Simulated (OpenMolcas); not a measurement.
**Ni³⁺: multiconfigurational calculation**

Ni³⁺, among 2 point charges of −1.5 e at 2.22 Å, linear (D∞h), whose field is part of the energies. Computed at this level: state-averaged SS-CASPT2, IPEA shift 0.25, imaginary shift 0.1 hartree, closed shells 3s 3p correlated, active space 7 electrons in the shell 3d, basis ANO-RCC-VDZP, DKH2 scalar Hamiltonian, spin-orbit coupling by RASSI with atomic mean-field integrals (OpenMolcas).

## The input
```
&GATEWAY
Coord
1

Ni 0.0 0.0 0.0
Basis=ANO-RCC-VDZP
Group=XYZ
NoMove
AngMom=0.0 0.0 0.0
AMFI
XField
1 Angstrom 0
0.000000 0.000000 2.220000 -1.500000
&SEWARD
&RASSCF
FileOrb=start.orb
Symmetry=1
Spin=4
nActEl=7 0 0
Inactive=3 6
Ras2=5 0
CIRoot=10 10 1
SDav=10
CIMx=300
Iter=120 100
PrWF=0.3
OrbListing=Nothing
MaxOrb=0
>>> COPY $Project.JobIph JOB001
&RASSCF
FileOrb=start.orb
Symmetry=1
Spin=2
nActEl=7 0 0
Inactive=3 6
Ras2=5 0
CIRoot=40 40 1
SDav=40
CIMx=300
Iter=120 100
PrWF=0.3
OrbListing=Nothing
MaxOrb=0
>>> COPY $Project.JobIph JOB002
&RASSI
NrOfJobIphs=2 10 40
1 2 3 4 5 6 7 8 9 10
1 2 3 4 5 6 7 8 9 10 11 12 13 14 15 16 17 18 19 20 21 22 23 24 25 26 27
28 29 30 31 32 33 34 35 36 37 38 39 40
IphNames
JOB001
JOB002
EJob
SpinOrbit
DIPRint=1.0
SOCoupling=1000.0
Subsets=2
Property=9
'ANGMOM' 1 'ANGMOM' 2 'ANGMOM' 3 'MLTPL  1' 1 'MLTPL  1' 2 'MLTPL  1' 3
'AMFI' 1 'AMFI' 2 'AMFI' 3
SOProperty=3
'ANGMOM' 1 'ANGMOM' 2 'ANGMOM' 3
>>> COPY JOB001 $Project.JobIph
&CASPT2
Multistate=10 1 2 3 4 5 6 7 8 9 10
NoMult
Frozen=2 3
IPEA=0.25
Imaginary=0.1
MaxIter=60
WThr=0.0 0.3 0.05
PrWF=0.5
NoMix
>>> COPY JOB002 $Project.JobIph
&CASPT2
Multistate=40 1 2 3 4 5 6 7 8 9 10 11 12 13 14 15 16 17 18 19 20 21 22
23 24 25 26 27 28 29 30 31 32 33 34 35 36 37 38 39 40
NoMult
Frozen=2 3
IPEA=0.25
Imaginary=0.1
MaxIter=60
WThr=0.0 0.3 0.05
PrWF=0.5
NoMix
```

The file start.orb holds starting orbitals from an earlier step. A driver script formed the levels outside the program, from RASSI's spin-orbit matrix and the CASPT2 energies (for multi-state variants, the effective Hamiltonian), averaged over the components of each term or state. The log and the time are those of the CASPT2 step.

Launched with:
```bash
OMP_NUM_THREADS=1 MOLCAS_MEM=1689 MOLCAS_PROJECT=a pymolcas a.inp > a.log  # once for each step of the input, in one work folder
```

## Log (extracts)
```
--- CASPT2 ---
Orbital specifications:
      -----------------------

      Symmetry species                           1   2
                                                ag  au
      Frozen orbitals                            2   3
      Inactive orbitals                          1   3
      Active orbitals                            5   0
      Secondary orbitals                         7  13
      Deleted orbitals                           0   0
      Number of basis functions                 15  19
Type of calculation                        SS-CASPT2
      Fock operator                              state-specific
      IPEA shift                                 0.25
      Real shift                                 0.00
      Imaginary shift                            0.10
      The input orbitals will be transformed to quasi-canonical
Reference energy:       -1519.1047907056
      E2 (Non-variational):      -0.3695712047
      Shift correction:          -0.0000840307
      E2 (Variational):          -0.3696552354
      Total energy:           -1519.4744459410
      Residual norm:              0.0000006172
      Reference weight:           0.95177
      Contributions to the CASPT2 correlation energy
      Active & Virtual Only:         -0.1476515090
      One Inactive Excited:          -0.1651146238
      Two Inactive Excited:          -0.0568050719
Reference energy:       -1519.1047907056
      E2 (Non-variational):      -0.3695711991
      Shift correction:          -0.0000840307
      E2 (Variational):          -0.3696552298
      Total energy:           -1519.4744459354
      Residual norm:              0.0000006172
      Reference weight:           0.95177
      Contributions to the CASPT2 correlation energy
      Active & Virtual Only:         -0.1476515069
      One Inactive Excited:          -0.1651146203
      Two Inactive Excited:          -0.0568050719
::    CASPT2 Root  1     Total energy:  -1519.47444594
::    CASPT2 Root  2     Total energy:  -1519.47444594
::    CASPT2 Root  3     Total energy:  -1519.46574630
::    CASPT2 Root  4     Total energy:  -1519.46000936
::    CASPT2 Root  5     Total energy:  -1519.46000936
::    CASPT2 Root  6     Total energy:  -1519.46463844
::    CASPT2 Root  7     Total energy:  -1519.46463844
::    CASPT2 Root  8     Total energy:  -1519.39796221
::    CASPT2 Root  9     Total energy:  -1519.36766350
::    CASPT2 Root 10     Total energy:  -1519.36766349
--- CASPT2 ---
Orbital specifications:
      -----------------------

      Symmetry species                           1   2
                                                ag  au
      Frozen orbitals                            2   3
      Inactive orbitals                          1   3
      Active orbitals                            5   0
      Secondary orbitals                         7  13
      Deleted orbitals                           0   0
      Number of basis functions                 15  19
Type of calculation                        SS-CASPT2
      Fock operator                              state-specific
      IPEA shift                                 0.25
      Real shift                                 0.00
      Imaginary shift                            0.10
      The input orbitals will be transformed to quasi-canonical
Reference energy:       -1519.0044752047
      E2 (Non-variational):      -0.3762859323
      Shift correction:          -0.0000841259
      E2 (Variational):          -0.3763700583
      Total energy:           -1519.3808452630
      Residual norm:              0.0000002740
      Reference weight:           0.95092
      Contributions to the CASPT2 correlation energy
      Active & Virtual Only:         -0.1493532510
      One Inactive Excited:          -0.1684589858
      Two Inactive Excited:          -0.0584736955
Reference energy:       -1519.0044752047
      E2 (Non-variational):      -0.3762859322
      Shift correction:          -0.0000841259
      E2 (Variational):          -0.3763700582
      Total energy:           -1519.3808452629
      Residual norm:              0.0000002740
      Reference weight:           0.95092
      Contributions to the CASPT2 correlation energy
      Active & Virtual Only:         -0.1493532509
      One Inactive Excited:          -0.1684589858
      Two Inactive Excited:          -0.0584736955
::    CASPT2 Root  1     Total energy:  -1519.38084526
::    CASPT2 Root  2     Total energy:  -1519.38084526
::    CASPT2 Root  3     Total energy:  -1519.38042764
::    CASPT2 Root  4     Total energy:  -1519.37949270
::    CASPT2 Root  5     Total energy:  -1519.37949185
::    CASPT2 Root  6     Total energy:  -1519.37727023
::    CASPT2 Root  7     Total energy:  -1519.37726699
::    CASPT2 Root  8     Total energy:  -1519.37166042
::    CASPT2 Root  9     Total energy:  -1519.37164973
::    CASPT2 Root 10     Total energy:  -1519.35717289
::    CASPT2 Root 11     Total energy:  -1519.35645755
::    CASPT2 Root 12     Total energy:  -1519.35645755
::    CASPT2 Root 13     Total energy:  -1519.35192116
::    CASPT2 Root 14     Total energy:  -1519.35191462
::    CASPT2 Root 15     Total energy:  -1519.36625455
::    CASPT2 Root 16     Total energy:  -1519.36625455
::    CASPT2 Root 17     Total energy:  -1519.34506355
::    CASPT2 Root 18     Total energy:  -1519.34506566
::    CASPT2 Root 19     Total energy:  -1519.35033490
::    CASPT2 Root 20     Total energy:  -1519.35033470
::    CASPT2 Root 21     Total energy:  -1519.35674008
::    CASPT2 Root 22     Total energy:  -1519.33428115
::    CASPT2 Root 23     Total energy:  -1519.33431700
::    CASPT2 Root 24     Total energy:  -1519.33735862
::    CASPT2 Root 25     Total energy:  -1519.33616464
::    CASPT2 Root 26     Total energy:  -1519.33616464
::    CASPT2 Root 27     Total energy:  -1519.32032309
::    CASPT2 Root 28     Total energy:  -1519.32032308
::    CASPT2 Root 29     Total energy:  -1519.26442078
::    CASPT2 Root 30     Total energy:  -1519.26313194
```

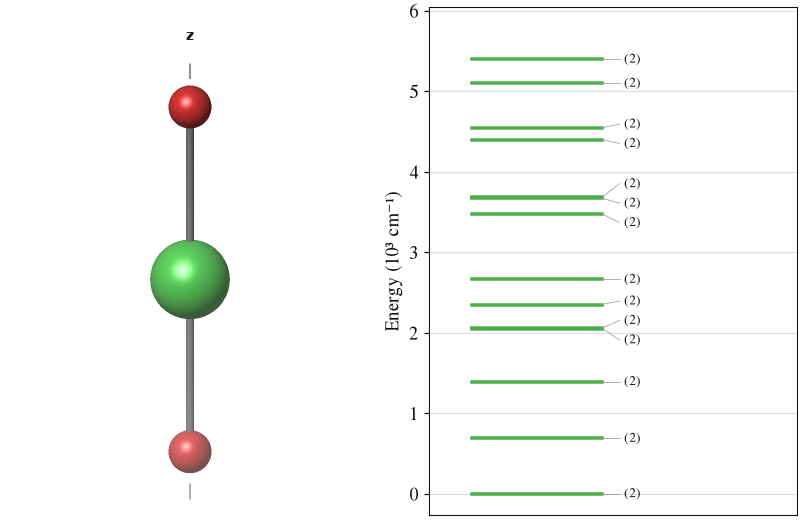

Fig. 1: Ni³⁺ (3d⁷) among 2 point charges of −1.5 e at 2.22 Å, arranged as: linear (D∞h), with its levels. Labels give the representation in O, Td, D4 or D3 as the site allows (double group for half-integer spin) where it could be assigned and, in brackets, the degeneracy; spin-free states, where drawn, share the zero of the spin-orbit levels. The ground level is a Kramers doublet, 100 % from states of spin multiplicity 4. Its principal g values are 0.00, 0.00 and 12.00, easy-axis. The next level lies at 687 cm⁻¹.

## Key numbers

| quantity | value |
| --- | --- |
| outcome | converged |
| energy of the lowest spin-free term | −1519.47445 hartree |
| energy of the lowest spin-orbit level | −1519.48004 hartree |
| CASPT2 correlation energy | −0.3697 hartree |
| largest spread among components of a term | 7.9 cm⁻¹ |
| lowest reference weight | 0.946 |
| hardware | 1 CPU thread, shared host |
| wall time | 2.5 s |

## Remarks

Limits: point charges lack covalency, field too small at true ligand charges; small active space favours high spin, ground spin may be wrong.
